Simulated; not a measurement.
## Molecular dynamics, with input and output: GaSiH3O (part 1 of 2)

GaSiH3O, computed with RKS PBE-d3bjatm/6-31G*.

The geometry comes from this level: PBE0-D4/def2-TZVP. Figures and captions count atoms from 1; the log counts them from 0 in places.

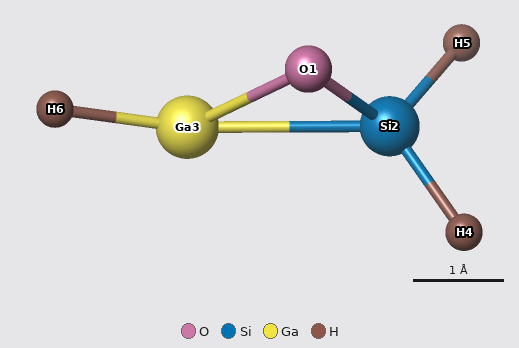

**Figure 1.** The starting structure (ball-and-stick view, seen at a tilt; atoms are numbered from 1 in the order of the input). Sticks mark near contacts.

### Input
```yaml
crystal:
  periodic: [false, false, false]
  atoms:
    - {symbol: O, position_ang: [0.908562, -0.725676, -0.017317]}
    - {symbol: Si, position_ang: [-0.255783, 0.056784, -0.875694]}
    - {symbol: Ga, position_ang: [0.001524, 0.217528, 1.374985]}
    - {symbol: H, position_ang: [-1.307520, -0.769517, -1.527943]}
    - {symbol: H, position_ang: [0.179961, 1.110133, -1.832218]}
    - {symbol: H, position_ang: [0.515357, 0.046748, 2.831986]}
basis:
  gaussian: {orbitals: "6-31G*"}
hamiltonian: {xc: {name: PBE}, dispersion: d3bjatm}
md: {timestep: 0.5 fs, n_steps: 50, ensemble: nvt_nose_hoover, temperature: 700, initial_velocities: maxwell_boltzmann, seed: 171}
```

Run on 2 threads of Intel Xeon @ 2.60GHz, 23 GiB of memory available, shared host.

Launched with:
```bash
dft run in.yaml --threads 2 --pin off --events-out ev --progress --plain --max-ram 4352MiB
```

### Output
```
Functional definition: PBE
  name "PBE"
  cite "Perdew, Burke & Ernzerhof, Phys. Rev. Lett. 77, 3865 (1996) doi:10.1103/PhysRevLett.77.3865"
  parent pbe
  parameter kappa = 0.804
  parameter beta = 0.06672455060314922
  exchange = pbe_x(kappa = kappa, mu = beta*pi^2/3)
  correlation = pbe_c(beta = beta)
865 factors; their error is unknown
mean field evaluation 1: about -62320.2543 eV, gradient 7.0e1 eV
mean field evaluation 2: about -62150.3383 eV, gradient 2.1e2 eV
mean field evaluation 4: about -62327.0041 eV, gradient 3.4e1 eV
mean field evaluation 8: about -62329.2946 eV, gradient 2.5e-1 eV
mean field evaluation 16: about -62329.2503 eV, gradient 7.5e-6 eV
mean field -62329.25026304 eV, -2290.5576988833 hartree, gradient 7.5e-6 eV, S^2 0.000000; 0 other end points of the search recorded, 0 dependent functions left out
the calculation of the forces begins
reference -62329.25030995 eV, -2290.5577006073 hartree; 28, 28 occupied and 47, 47 virtual orbitals, 865 factors
md step     0: t =     0.00 fs  T =   700.0 K  F+E_penalty+E_count = -62329.34753030 eV  E_kin = 0.361928 eV  conserved = -62328.98560230 eV  (27 SCF iters)
these checks for a lower state are left out or cut short: starts, cluster_reference, orbital_swaps, neighbouring_geometries, increment
865 factors; their error is unknown
mean field -62329.22054059 eV, -2290.5566066037 hartree, gradient 6.5e-5 eV, S^2 0.000000; 0 other end points of the search recorded, 0 dependent functions left out
the calculation of the forces begins
reference -62329.22058754 eV, -2290.5566083290 hartree; 28, 28 occupied and 47, 47 virtual orbitals, 865 factors
md step     1: t =     0.50 fs  T =   643.1 K  F+E_penalty+E_count = -62329.31800125 eV  E_kin = 0.332489 eV  conserved = -62328.98551229 eV  (26 SCF iters)
[... from here on the SCF iterations and repeated set-up lines of each step are left out, up to the last step ...]
md step     2: t =     1.00 fs  T =   553.5 K  F+E_penalty+E_count = -62329.27137999 eV  E_kin = 0.286202 eV  conserved = -62328.98517999 eV  (26 SCF iters)
md step     3: t =     1.50 fs  T =   442.6 K  F+E_penalty+E_count = -62329.21348151 eV  E_kin = 0.228863 eV  conserved = -62328.98462432 eV  (26 SCF iters)
md step     4: t =     2.00 fs  T =   327.8 K  F+E_penalty+E_count = -62329.15343464 eV  E_kin = 0.169497 eV  conserved = -62328.98394958 eV  (26 SCF iters)
md step     5: t =     2.50 fs  T =   229.6 K  F+E_penalty+E_count = -62329.10201053 eV  E_kin = 0.118698 eV  conserved = -62328.98333280 eV  (26 SCF iters)
md step     6: t =     3.00 fs  T =   166.3 K  F+E_penalty+E_count = -62329.06890781 eV  E_kin = 0.085975 eV  conserved = -62328.98296329 eV  (26 SCF iters)
md step     7: t =     3.50 fs  T =   148.9 K  F+E_penalty+E_count = -62329.05989581 eV  E_kin = 0.076977 eV  conserved = -62328.98295944 eV  (26 SCF iters)
md step     8: t =     4.00 fs  T =   177.5 K  F+E_penalty+E_count = -62329.07504700 eV  E_kin = 0.091792 eV  conserved = -62328.98331020 eV  (26 SCF iters)
md step     9: t =     4.50 fs  T =   241.9 K  F+E_penalty+E_count = -62329.10889502 eV  E_kin = 0.125089 eV  conserved = -62328.98388394 eV  (26 SCF iters)
md step    10: t =     5.00 fs  T =   324.9 K  F+E_penalty+E_count = -62329.15239208 eV  E_kin = 0.168008 eV  conserved = -62328.98449690 eV  (26 SCF iters)
md step    11: t =     5.50 fs  T =   407.8 K  F+E_penalty+E_count = -62329.19568937 eV  E_kin = 0.210862 eV  conserved = -62328.98499073 eV  (25 SCF iters)
md step    12: t =     6.00 fs  T =   474.9 K  F+E_penalty+E_count = -62329.23058894 eV  E_kin = 0.245540 eV  conserved = -62328.98527851 eV  (26 SCF iters)
md step    13: t =     6.50 fs  T =   516.2 K  F+E_penalty+E_count = -62329.25195632 eV  E_kin = 0.266915 eV  conserved = -62328.98534912 eV  (26 SCF iters)
md step    14: t =     7.00 fs  T =   528.3 K  F+E_penalty+E_count = -62329.25800261 eV  E_kin = 0.273154 eV  conserved = -62328.98524200 eV  (26 SCF iters)
md step    15: t =     7.50 fs  T =   513.0 K  F+E_penalty+E_count = -62329.24976557 eV  E_kin = 0.265230 eV  conserved = -62328.98501798 eV  (26 SCF iters)
md step    16: t =     8.00 fs  T =   475.9 K  F+E_penalty+E_count = -62329.23022055 eV  E_kin = 0.246053 eV  conserved = -62328.98473758 eV  (27 SCF iters)
md step    17: t =     8.50 fs  T =   424.7 K  F+E_penalty+E_count = -62329.20336160 eV  E_kin = 0.219567 eV  conserved = -62328.98444887 eV  (27 SCF iters)
md step    18: t =     9.00 fs  T =   367.5 K  F+E_penalty+E_count = -62329.17344538 eV  E_kin = 0.189993 eV  conserved = -62328.98418482 eV  (27 SCF iters)
md step    19: t =     9.50 fs  T =   312.0 K  F+E_penalty+E_count = -62329.14445742 eV  E_kin = 0.161296 eV  conserved = -62328.98396391 eV  (28 SCF iters)
md step    20: t =    10.00 fs  T =   264.7 K  F+E_penalty+E_count = -62329.11978722 eV  E_kin = 0.136860 eV  conserved = -62328.98379468 eV  (28 SCF iters)
md step    21: t =    10.50 fs  T =   230.7 K  F+E_penalty+E_count = -62329.10205967 eV  E_kin = 0.119306 eV  conserved = -62328.98368025 eV  (28 SCF iters)
md step    22: t =    11.00 fs  T =   213.6 K  F+E_penalty+E_count = -62329.09306583 eV  E_kin = 0.110430 eV  conserved = -62328.98361978 eV  (28 SCF iters)
md step    23: t =    11.50 fs  T =   215.0 K  F+E_penalty+E_count = -62329.09375083 eV  E_kin = 0.111181 eV  conserved = -62328.98361251 eV  (28 SCF iters)
md step    24: t =    12.00 fs  T =   235.3 K  F+E_penalty+E_count = -62329.10421757 eV  E_kin = 0.121668 eV  conserved = -62328.98365781 eV  (27 SCF iters)
md step    25: t =    12.50 fs  T =   273.0 K  F+E_penalty+E_count = -62329.12373245 eV  E_kin = 0.141164 eV  conserved = -62328.98375607 eV  (26 SCF iters)
md step    26: t =    13.00 fs  T =   325.1 K  F+E_penalty+E_count = -62329.15072826 eV  E_kin = 0.168106 eV  conserved = -62328.98390713 eV  (26 SCF iters)
md step    27: t =    13.50 fs  T =   387.0 K  F+E_penalty+E_count = -62329.18282178 eV  E_kin = 0.200119 eV  conserved = -62328.98410869 eV  (26 SCF iters)
md step    28: t =    14.00 fs  T =   452.7 K  F+E_penalty+E_count = -62329.21687687 eV  E_kin = 0.234078 eV  conserved = -62328.98435332 eV  (27 SCF iters)
md step    29: t =    14.50 fs  T =   515.0 K  F+E_penalty+E_count = -62329.24915768 eV  E_kin = 0.266264 eV  conserved = -62328.98462255 eV  (26 SCF iters)
md step    30: t =    15.00 fs  T =   566.1 K  F+E_penalty+E_count = -62329.27563415 eV  E_kin = 0.292677 eV  conserved = -62328.98488540 eV  (26 SCF iters)
md step    31: t =    15.50 fs  T =   598.7 K  F+E_penalty+E_count = -62329.29248331 eV  E_kin = 0.309530 eV  conserved = -62328.98509858 eV  (26 SCF iters)
md step    32: t =    16.00 fs  T =   607.2 K  F+E_penalty+E_count = -62329.29678464 eV  E_kin = 0.313950 eV  conserved = -62328.98520802 eV  (26 SCF iters)
md step    33: t =    16.50 fs  T =   589.4 K  F+E_penalty+E_count = -62329.28732548 eV  E_kin = 0.304761 eV  conserved = -62328.98516686 eV  (26 SCF iters)
md step    34: t =    17.00 fs  T =   547.6 K  F+E_penalty+E_count = -62329.26527077 eV  E_kin = 0.283134 eV  conserved = -62328.98495857 eV  (26 SCF iters)
md step    35: t =    17.50 fs  T =   488.9 K  F+E_penalty+E_count = -62329.23435149 eV  E_kin = 0.252757 eV  conserved = -62328.98461876 eV  (26 SCF iters)
md step    36: t =    18.00 fs  T =   424.0 K  F+E_penalty+E_count = -62329.20025774 eV  E_kin = 0.219226 eV  conserved = -62328.98423882 eV  (26 SCF iters)
md step    37: t =    18.50 fs  T =   364.9 K  F+E_penalty+E_count = -62329.16920928 eV  E_kin = 0.188642 eV  conserved = -62328.98393645 eV  (26 SCF iters)
md step    38: t =    19.00 fs  T =   320.8 K  F+E_penalty+E_count = -62329.14616159 eV  E_kin = 0.165875 eV  conserved = -62328.98380120 eV  (26 SCF iters)
md step    39: t =    19.50 fs  T =   296.4 K  F+E_penalty+E_count = -62329.13345336 eV  E_kin = 0.153256 eV  conserved = -62328.98384723 eV  (27 SCF iters)
md step    40: t =    20.00 fs  T =   290.7 K  F+E_penalty+E_count = -62329.13055990 eV  E_kin = 0.150329 eV  conserved = -62328.98401329 eV  (27 SCF iters)
md step    41: t =    20.50 fs  T =   299.2 K  F+E_penalty+E_count = -62329.13496225 eV  E_kin = 0.154674 eV  conserved = -62328.98420947 eV  (27 SCF iters)
md step    42: t =    21.00 fs  T =   315.6 K  F+E_penalty+E_count = -62329.14348345 eV  E_kin = 0.163184 eV  conserved = -62328.98436902 eV  (29 SCF iters)
md step    43: t =    21.50 fs  T =   334.7 K  F+E_penalty+E_count = -62329.15331977 eV  E_kin = 0.173079 eV  conserved = -62328.98447258 eV  (27 SCF iters)
md step    44: t =    22.00 fs  T =   352.5 K  F+E_penalty+E_count = -62329.16240261 eV  E_kin = 0.182275 eV  conserved = -62328.98453595 eV  (26 SCF iters)
md step    45: t =    22.50 fs  T =   366.1 K  F+E_penalty+E_count = -62329.16925639 eV  E_kin = 0.189275 eV  conserved = -62328.98457838 eV  (26 SCF iters)
md step    46: t =    23.00 fs  T =   373.2 K  F+E_penalty+E_count = -62329.17276022 eV  E_kin = 0.192951 eV  conserved = -62328.98460572 eV  (26 SCF iters)
md step    47: t =    23.50 fs  T =   372.3 K  F+E_penalty+E_count = -62329.17208252 eV  E_kin = 0.192476 eV  conserved = -62328.98460877 eV  (27 SCF iters)
md step    48: t =    24.00 fs  T =   362.5 K  F+E_penalty+E_count = -62329.16681611 eV  E_kin = 0.187451 eV  conserved = -62328.98457469 eV  (26 SCF iters)
md step    49: t =    24.50 fs  T =   344.4 K  F+E_penalty+E_count = -62329.15716718 eV  E_kin = 0.178083 eV  conserved = -62328.98449744 eV  (27 SCF iters)
these checks for a lower state are left out or cut short: starts, cluster_reference, orbital_swaps, neighbouring_geometries, increment
865 factors; their error is unknown
mean field -62329.04804611 eV, -2290.5502675483 hartree, gradient 6.9e-5 eV, S^2 0.000000; 0 other end points of the search recorded, 0 dependent functions left out
the calculation of the forces begins
reference -62329.04809335 eV, -2290.5502692844 hartree; 28, 28 occupied and 47, 47 virtual orbitals, 865 factors
865 factors; their error is unknown
mean field evaluation 320: about -62329.0480 eV, gradient 6.7e-3 eV
mean field -62329.04804611 eV, -2290.5502675483 hartree, gradient 6.9e-5 eV, S^2 0.000000; 1 other end points of the search recorded, 0 dependent functions left out
the calculation of the forces begins
reference -62329.04809335 eV, -2290.5502692844 hartree; 28, 28 occupied and 47, 47 virtual orbitals, 865 factors
md step    50: t =    25.00 fs  T =   319.7 K  F+E_penalty+E_count = -62329.14404576 eV  E_kin = 0.165274 eV  conserved = -62328.98438209 eV  (28 SCF iters)
```

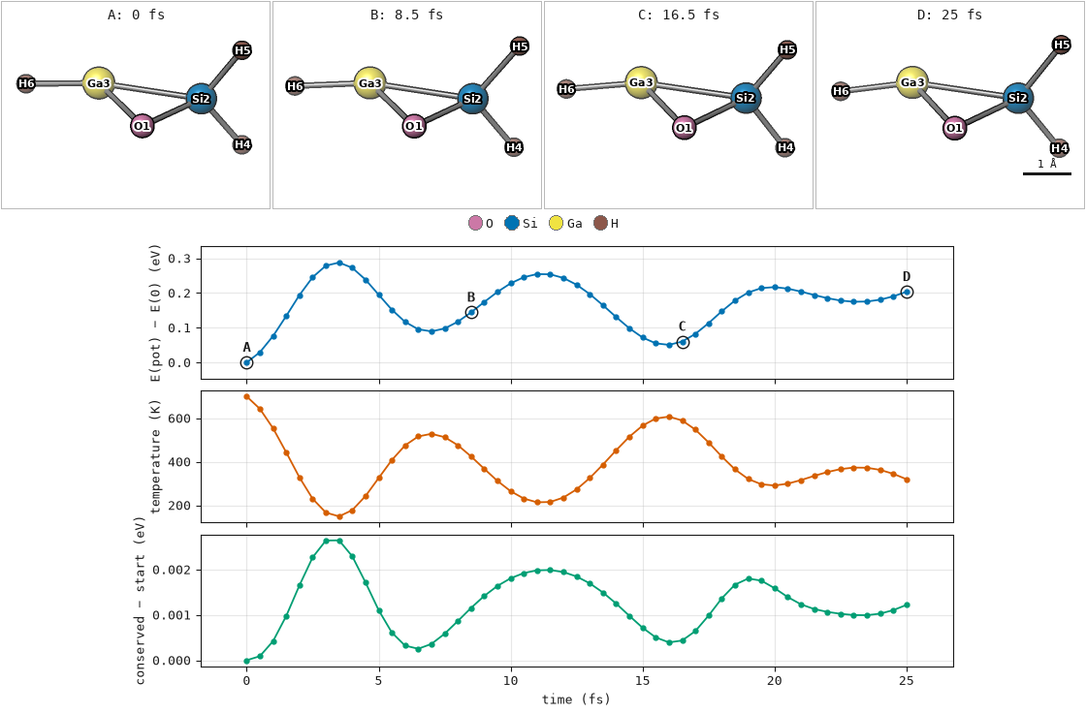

**Figure 2.** Frames of the molecular dynamics (ball-and-stick, seen at a tilt) above the curves, on which the letters mark them. The trajectory kept here has 51 frames over 25 fs. The temperature starts at 700 K, ranges from 149 to 700 K and averages 403 K over the second half. The potential energy ends 0.203 eV above its first value. The conserved quantity stays within 0.0026 eV. After an unweighted best fit of the last frame on the first, the root-mean-square displacement is 0.10 Å.

```
Total energy: -62329.14409300 eV, -2290.5537972064 hartree
Atom 0 at     0.979638    -0.783759    -0.001135 Å, force    -1.580481     1.208864    -0.455852 eV/Å
Atom 1 at    -0.296425     0.071915    -0.918010 Å, force     1.798682     0.064482     0.232452 eV/Å
Atom 2 at     0.003470     0.226229     1.390512 Å, force     0.071191    -0.493764    -1.056125 eV/Å
Atom 3 at    -1.294653    -0.844857    -1.606040 Å, force     0.119617     0.271796     0.077303 eV/Å
Atom 4 at     0.202691     1.232012    -1.937940 Å, force    -0.537153    -1.118978     0.922873 eV/Å
Atom 5 at     0.349405    -0.101296     2.864014 Å, force     0.128145     0.067600     0.279349 eV/Å
Dipole moment:    -0.301639     0.255129     0.140519 e Å
```

### Trajectory as extended XYZ (Å, eV, eV/Å), 51 frames, from step=0 to step=50
```
6
Properties=species:S:1:pos:R:3:forces:R:3 step=0 time_fs=0.0 energy=-62329.34753 temperature=700.0
O     0.9086   -0.7257   -0.0173    1.1657  -0.8673   0.3408
Si   -0.2558    0.0568   -0.8757   -0.7647   0.5149  -0.5579
Ga    0.0015    0.2175    1.3750   -0.3777   0.3579   0.3648
H    -1.3075   -0.7695   -1.5279   -0.2119  -0.1426  -0.1354
H     0.1800    1.1101   -1.8322    0.0643   0.2064  -0.1919
H     0.5154    0.0467    2.8320    0.1243  -0.0693   0.1796
6
Properties=species:S:1:pos:R:3:forces:R:3 step=1 time_fs=0.5 energy=-62329.31800 temperature=643.1
O     0.9056   -0.7242   -0.0183    1.3073  -0.9495   0.4064
Si   -0.2542    0.0567   -0.8759   -1.0237   0.2698  -0.3031
Ga    0.0021    0.2174    1.3753   -0.5178   0.4119   0.0519
H    -1.3037   -0.7705   -1.5277   -0.2332  -0.1658  -0.1408
H     0.1629    1.0949   -1.8183    0.2262   0.5458  -0.4926
H     0.4949    0.0491    2.8165    0.2413  -0.1122   0.4782
6
Properties=species:S:1:pos:R:3:forces:R:3 step=2 time_fs=1.0 energy=-62329.27138 temperature=553.5
O     0.9028   -0.7229   -0.0192    1.4415  -1.0264   0.4685
Si   -0.2528    0.0566   -0.8762   -1.2833   0.0026  -0.0395
Ga    0.0026    0.2174    1.3757   -0.6538   0.4656  -0.2709
H    -1.3004   -0.7718   -1.5277   -0.2455  -0.1823  -0.1409
H     0.1463    1.0811   -1.8055    0.3858   0.8965  -0.8033
H     0.4751    0.0512    2.8021    0.3553  -0.1560   0.7863
6
Properties=species:S:1:pos:R:3:forces:R:3 step=3 time_fs=1.5 energy=-62329.21348 temperature=442.6
O     0.9003   -0.7217   -0.0200    1.5667  -1.0973   0.5257
Si   -0.2514    0.0565   -0.8765   -1.5313  -0.2617   0.2091
Ga    0.0031    0.2173    1.3760   -0.7795   0.5172  -0.5857
H    -1.2977   -0.7736   -1.5281   -0.2481  -0.1915  -0.1359
H     0.1307    1.0693   -1.7946    0.5318   1.2317  -1.1000
H     0.4561    0.0530    2.7896    0.4604  -0.1984   1.0868
6
Properties=species:S:1:pos:R:3:forces:R:3 step=4 time_fs=2.0 energy=-62329.15344 temperature=327.8
O     0.8980   -0.7207   -0.0208    1.6815  -1.1615   0.5770
Si   -0.2502    0.0563   -0.8767   -1.7540  -0.4909   0.4135
Ga    0.0036    0.2173    1.3763   -0.8885   0.5642  -0.8702
H    -1.2956   -0.7759   -1.5289   -0.2408  -0.1927  -0.1259
H     0.1163    1.0605   -1.7864    0.6518   1.5180  -1.3528
H     0.4382    0.0542    2.7797    0.5500  -0.2371   1.3583
6
Properties=species:S:1:pos:R:3:forces:R:3 step=5 time_fs=2.5 energy=-62329.10201 temperature=229.6
O     0.8959   -0.7199   -0.0215    1.7847  -1.2184   0.6215
Si   -0.2491    0.0562   -0.8770   -1.9387  -0.6516   0.5438
Ga    0.0040    0.2173    1.3766   -0.9747   0.6042  -1.1006
H    -1.2940   -0.7786   -1.5299   -0.2241  -0.1861  -0.1113
H     0.1035    1.0554   -1.7814    0.7348   1.7211  -1.5311
H     0.4216    0.0549    2.7730    0.6180  -0.2692   1.5777
6
Properties=species:S:1:pos:R:3:forces:R:3 step=6 time_fs=3.0 energy=-62329.06891 temperature=166.3
O     0.8941   -0.7192   -0.0220    1.8749  -1.2674   0.6584
Si   -0.2482    0.0559   -0.8771   -2.0762  -0.7162   0.5761
Ga    0.0044    0.2173    1.3768   -1.0334   0.6347  -1.2547
H    -1.2930   -0.7818   -1.5312   -0.1989  -0.1719  -0.0930
H     0.0924    1.0543   -1.7801    0.7737   1.8131  -1.6102
H     0.4065    0.0549    2.7701    0.6598  -0.2923   1.7235
6
Properties=species:S:1:pos:R:3:forces:R:3 step=7 time_fs=3.5 energy=-62329.05990 temperature=148.9
O     0.8926   -0.7188   -0.0225    1.9511  -1.3079   0.6869
Si   -0.2475    0.0556   -0.8772   -2.1628  -0.6711   0.5000
Ga    0.0048    0.2173    1.3770   -1.0625   0.6538  -1.3167
H    -1.2925   -0.7854   -1.5327   -0.1665  -0.1508  -0.0719
H     0.0832    1.0576   -1.7826    0.7673   1.7804  -1.5781
H     0.3929    0.0543    2.7714    0.6734  -0.3044   1.7799
6
Properties=species:S:1:pos:R:3:forces:R:3 step=8 time_fs=4.0 energy=-62329.07505 temperature=177.5
O     0.8914   -0.7185   -0.0229    2.0120  -1.3392   0.7066
Si   -0.2469    0.0553   -0.8773   -2.2009  -0.5203   0.3210
Ga    0.0051    0.2173    1.3772   -1.0625   0.6605  -1.2800
H    -1.2924   -0.7893   -1.5344   -0.1285  -0.1238  -0.0488
H     0.0759    1.0652   -1.7889    0.7205   1.6274  -1.4392
H     0.3810    0.0529    2.7769    0.6594  -0.3047   1.7404
6
Properties=species:S:1:pos:R:3:forces:R:3 step=9 time_fs=4.5 energy=-62329.10889 temperature=241.9
O     0.8905   -0.7185   -0.0232    2.0567  -1.3607   0.7172
Si   -0.2466    0.0549   -0.8774   -2.1976  -0.2841   0.0603
Ga    0.0054    0.2174    1.3773   -1.0371   0.6551  -1.1489
H    -1.2926   -0.7935   -1.5362   -0.0868  -0.0923  -0.0249
H     0.0703    1.0767   -1.7986    0.6431   1.3753  -1.2128
H     0.3707    0.0508    2.7866    0.6216  -0.2933   1.6091
6
Properties=species:S:1:pos:R:3:forces:R:3 step=10 time_fs=5.0 energy=-62329.15239 temperature=324.9
O     0.8899   -0.7186   -0.0233    2.0842  -1.3716   0.7186
Si   -0.2464    0.0545   -0.8774   -2.1620   0.0066  -0.2518
Ga    0.0057    0.2175    1.3774   -0.9915   0.6386  -0.9379
H    -1.2930   -0.7980   -1.5381   -0.0434  -0.0577  -0.0012
H     0.0662    1.0914   -1.8113    0.5470   1.0558  -0.9276
H     0.3618    0.0480    2.8001    0.5657  -0.2716   1.3999
6
Properties=species:S:1:pos:R:3:forces:R:3 step=11 time_fs=5.5 energy=-62329.19569 temperature=407.8
O     0.8896   -0.7190   -0.0234    2.0939  -1.3714   0.7108
Si   -0.2464    0.0541   -0.8775   -2.1031   0.3186  -0.5828
Ga    0.0059    0.2176    1.3774   -0.9321   0.6127  -0.6679
H    -1.2934   -0.8026   -1.5399   -0.0003  -0.0216   0.0213
H     0.0634    1.1087   -1.8262    0.4434   0.7035  -0.6144
H     0.3543    0.0445    2.8169    0.4982  -0.2417   1.1329
6
Properties=species:S:1:pos:R:3:forces:R:3 step=12 time_fs=6.0 energy=-62329.23059 temperature=474.9
O     0.8896   -0.7195   -0.0233    2.0853  -1.3595   0.6941
Si   -0.2466    0.0537   -0.8776   -2.0278   0.6227  -0.9041
Ga    0.0061    0.2177    1.3774   -0.8650   0.5798  -0.3629
H    -1.2939   -0.8072   -1.5418    0.0407   0.0144   0.0419
H     0.0616    1.1277   -1.8425    0.3414   0.3489  -0.3004
H     0.3480    0.0405    2.8365    0.4255  -0.2062   0.8314
6
Properties=species:S:1:pos:R:3:forces:R:3 step=13 time_fs=6.5 energy=-62329.25196 temperature=516.2
O     0.8900   -0.7203   -0.0232    2.0584  -1.3357   0.6691
Si   -0.2470    0.0534   -0.8778   -1.9407   0.8976  -1.1942
Ga    0.0063    0.2179    1.3774   -0.7953   0.5418  -0.0458
H    -1.2943   -0.8119   -1.5435    0.0779   0.0489   0.0598
H     0.0607    1.1475   -1.8596    0.2469   0.0148  -0.0058
H     0.3427    0.0359    2.8581    0.3529  -0.1674   0.5170
```

The run behind this (6 atoms in its input) took 45 s (wall time) on 2 threads of Intel Xeon at 2.6 GHz. The machine was shared with other jobs. The program was a development build.
